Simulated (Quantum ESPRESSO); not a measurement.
# Cu₃Au: projected density of states

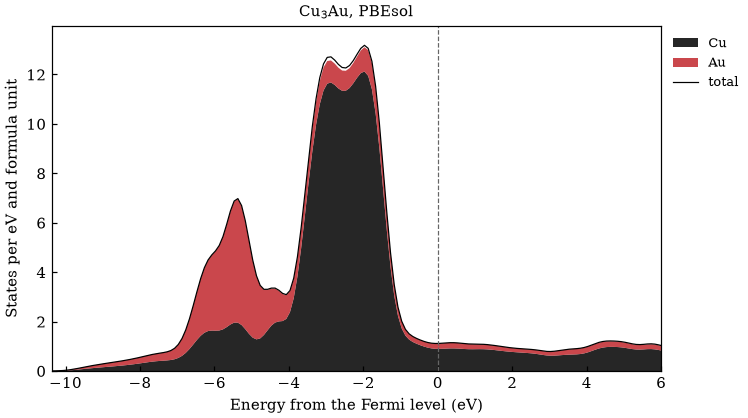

Auricupride (Cu₃Au), cubic, space group Pm3̄m (No. 221); a = 3.740 Å. A PBEsol calculation by Quantum ESPRESSO (a plane-wave cutoff of 544 eV and 10 × 10 × 10 k-points). The curves are smoothed (Gaussian, σ = 0.28 eV). Zero is the Fermi level.

At the Fermi level lie 1.1 states per eV and formula unit, a mix of Cu 4p (36 %), Cu 3d (36 %) and Au 5d (11 %). Between −9.8 and −0.1 eV lie 9.4 filled Cu 3d states per atom, on average at −2.7 eV. The tallest filled peak in the plot stands near −2.0 eV and is almost purely Cu 3d (91 %).

PBEsol puts filled localised shells such as Au 5d too close to the Fermi level. Spin–orbit coupling is left out; it splits the Au 5d level in two, over 1 eV apart.

Measured cost of this study's runs, whether or not they are used above (PBEsol, Cu3Au, 4 atoms, k-mesh 10×10×10, cutoff 544.2 eV), all on 4 MPI ranks of Intel Xeon at 2.60GHz (Ice Lake), shared host:

| program | run | wall time |
| --- | --- | --- |
| Quantum ESPRESSO's pw.x | SCF | 17 s |
| Quantum ESPRESSO's projwfc.x | projections | 2.7 s |

Each time is that of one step. Some steps read the files of earlier runs, which need not all be listed here.

[This study's Quantum ESPRESSO runs used version 7.5.]
